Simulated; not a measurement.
# SnSb: crystal structure

SnSb in the tetragonal space group P4/nmm, with a = 5.138 Å and c = 4.168 Å. This is the relaxed structure, by PBEsol.

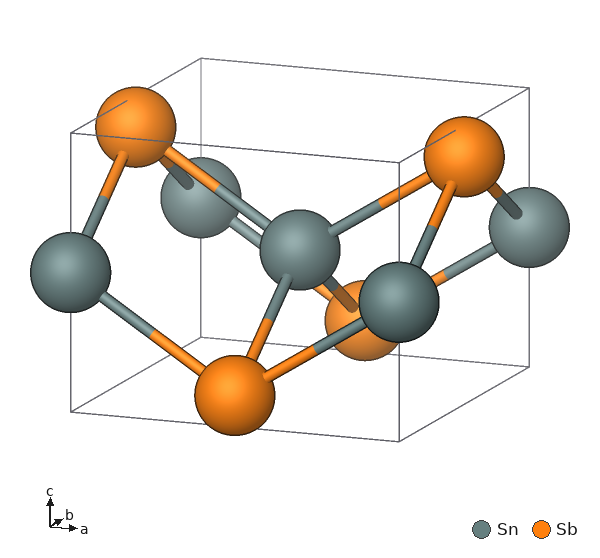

The picture shows more atoms than one cell owns: a corner is shared by eight cells, an edge by four and a face by two. That gives:

| element | place | drawn | share of each | atoms |
| --- | --- | --- | --- | --- |
| Sn | on an edge | 4 | 1/4 | 1 |
| Sn | inside | 1 | 1 | 1 |
| Sb | on a face | 4 | 1/2 | 2 |

So the cell holds 2 Sn and 2 Sb, which is two formula units of SnSb.

Its volume is 110.05 Å³ and the atoms in it weigh 480.94 u, so the density is 480.94 × 1.6605 / 110.05 = 7.26 g/cm³.

The run says nothing on whether this crystal structure is the stable one.

Cost of the run (cell relaxation, PBEsol, SnSb, 4 atoms, k-mesh 12×8×8, cutoff 420 eV): 64 s of wall time on 4 threads of Arm Neoverse V1, shared host.
